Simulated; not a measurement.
# Single-point calculation of C₃H₁₁AlFN

- system: C₃H₁₁AlFN, SMILES C[NH2+][Al-]([CH3])([CH3])[F]
- method: RKS PBE0-D4/def2-TZVPP

The geometry comes from this level: PBE0-D4/def2-TZVP.

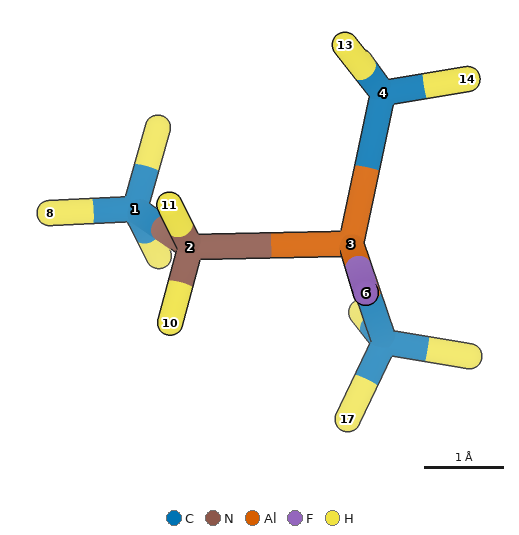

Fig. 1: The structure (stick view, seen at a tilt; atoms are numbered from 1 in the order of the input). Sticks mark near contacts.

## Key numbers

```csv
quantity,value
outcome,converged
total energy,−14090.0550 eV
mean-field energy,−14089.7676 eV
dispersion energy,−0.2874 eV
SCF solution under orbital rotations,stable
HOMO,−6.98 eV
LUMO,0.13 eV
hardware,"4 threads of Arm Neoverse V2, 23 GiB of memory available, shared host"
wall time,4.6 s (CPU time 17 s)
peak memory,1.1 GiB
```

## Input file
```yaml
crystal:
  periodic: [false, false, false]
  atoms:
    - {symbol: C, position_ang: [0.128978, -1.965648, -0.371307]}
    - {symbol: N, position_ang: [-0.105434, -0.767517, -1.187904]}
    - {symbol: Al, position_ang: [-0.123144, 1.021479, -0.195752]}
    - {symbol: C, position_ang: [1.699477, 1.152389, 0.530373]}
    - {symbol: C, position_ang: [-1.665413, 0.851442, 1.012066]}
    - {symbol: F, position_ang: [-0.403970, 1.928487, -1.591180]}
    - {symbol: H, position_ang: [1.091733, -1.868348, 0.129266]}
    - {symbol: H, position_ang: [0.124366, -2.881672, -0.965432]}
    - {symbol: H, position_ang: [-0.646302, -2.029818, 0.391463]}
    - {symbol: H, position_ang: [-0.995468, -0.833252, -1.673464]}
    - {symbol: H, position_ang: [0.601200, -0.683972, -1.913128]}
    - {symbol: H, position_ang: [1.892436, 0.427255, 1.328992]}
    - {symbol: H, position_ang: [2.474277, 1.014885, -0.232317]}
    - {symbol: H, position_ang: [1.872512, 2.141715, 0.967492]}
    - {symbol: H, position_ang: [-1.876730, 1.805016, 1.507871]}
    - {symbol: H, position_ang: [-1.500899, 0.120804, 1.812051]}
    - {symbol: H, position_ang: [-2.586520, 0.566355, 0.491312]}
basis:
  gaussian: {orbitals: def2-TZVPP}
hamiltonian: {xc: pbe0, dispersion: d4}
output: {orbitals: {seedname: orbitals}}
```

Launched with:
```bash
dft run in.yaml --threads 4 --pin off --events-out ev --progress --plain --max-ram 11315MiB
```

## Output
```
Functional definition: PBE0
  name "PBE0"
  cite "Adamo & Barone, J. Chem. Phys. 110, 6158 (1999) doi:10.1063/1.478522"
  cite "Perdew, Burke & Ernzerhof, Phys. Rev. Lett. 77, 3865 (1996) doi:10.1103/PhysRevLett.77.3865"
  parent pbe
  parameter a = 0.25
  parameter kappa = 0.804
  parameter beta = 0.06672455060314922
  exchange = (1 - a)*pbe_x(kappa = kappa, mu = beta*pi^2/3) + a*exact_x
  correlation = pbe_c(beta = beta)
1800 factors; their error is unknown
mean field evaluation 1: about -14072.8632 eV, gradient 9.1e1 eV
mean field evaluation 2: about -14065.9765 eV, gradient 1.0e2 eV
mean field evaluation 4: about -14089.7121 eV, gradient 5.1e0 eV
mean field evaluation 8: about -14089.7599 eV, gradient 8.0e-2 eV
mean field evaluation 16: about -14089.7676 eV, gradient 2.2e-5 eV
mean field -14089.76757957 eV, -517.7894081619 hartree, gradient 2.2e-5 eV, S^2 0.000000; 0 other end points of the search recorded, 0 dependent functions left out
reference -14089.76761959 eV, -517.7894096324 hartree; 29, 29 occupied and 322, 322 virtual orbitals, 1800 factors
Total energy: -14090.05502341 eV, -517.7999715282 hartree
```

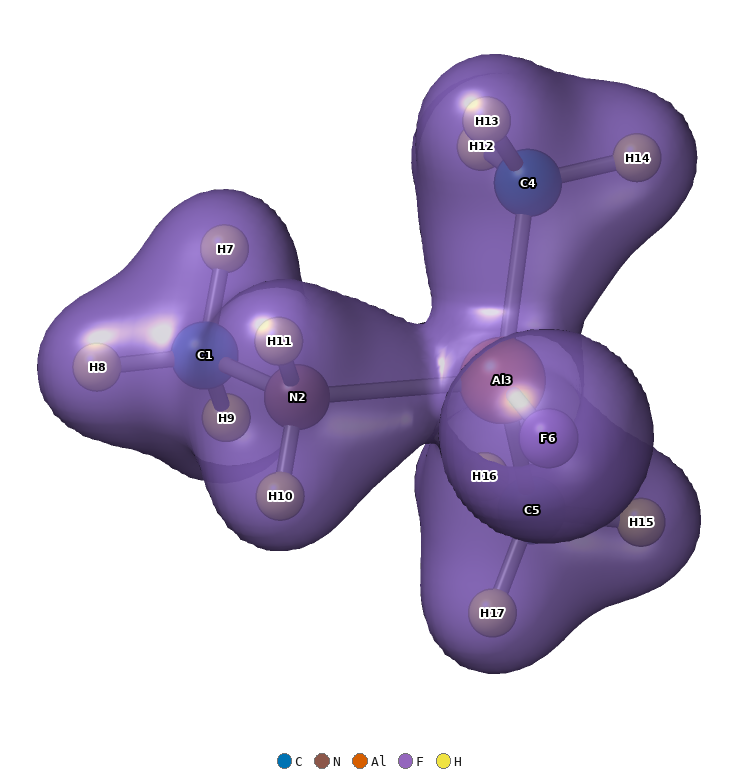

Fig. 2: Isosurface of the total electron density at 0.2 e/Å³ (purple), seen at a tilt. At this value the surface is in one piece. On the grid the lowest density along these lines, outside the cores, is 1.7 e/Å³ (C–N, 1.47 Å), 0.7 e/Å³ (Al–F, 1.69 Å), 0.6 e/Å³ (C–Al, 1.97 Å) and 0.38 e/Å³ (Al–N, 2.05 Å).

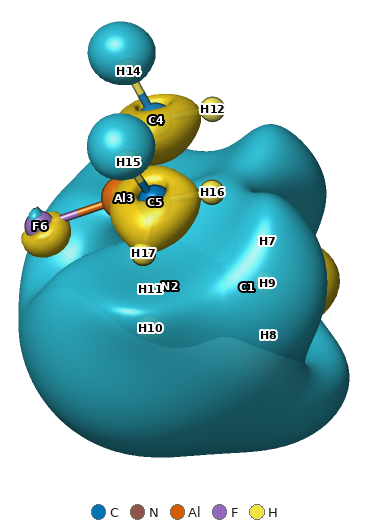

Fig. 3: One frontier orbital at ±0.04 Å⁻³ᐟ² (yellow and cyan are the two phases), seen at an oblique angle. The LUMO, at 0.13 eV. It lies mainly on H11 (20 %), H10 (20 %), N2 (10 %), C1 (10 %) and Al3 (10 %).

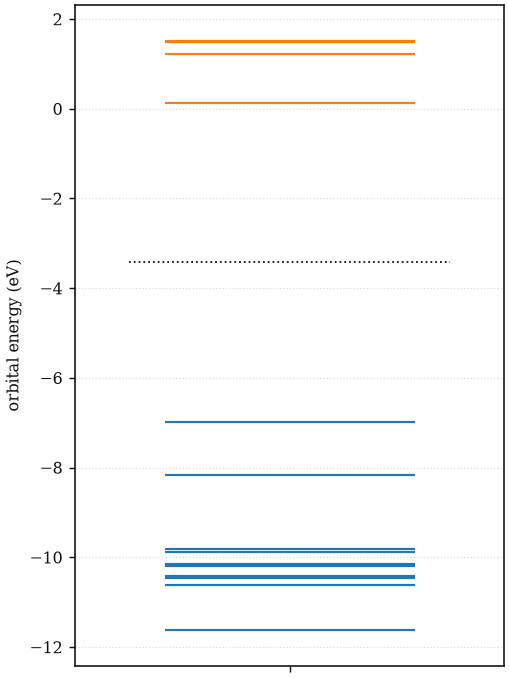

Fig. 4: Orbital energies near the frontier; the dotted line parts filled from empty levels, and levels within 0.02 eV of each other stand side by side. Highest filled −6.98 eV, lowest empty 0.13 eV, 7.11 eV apart.
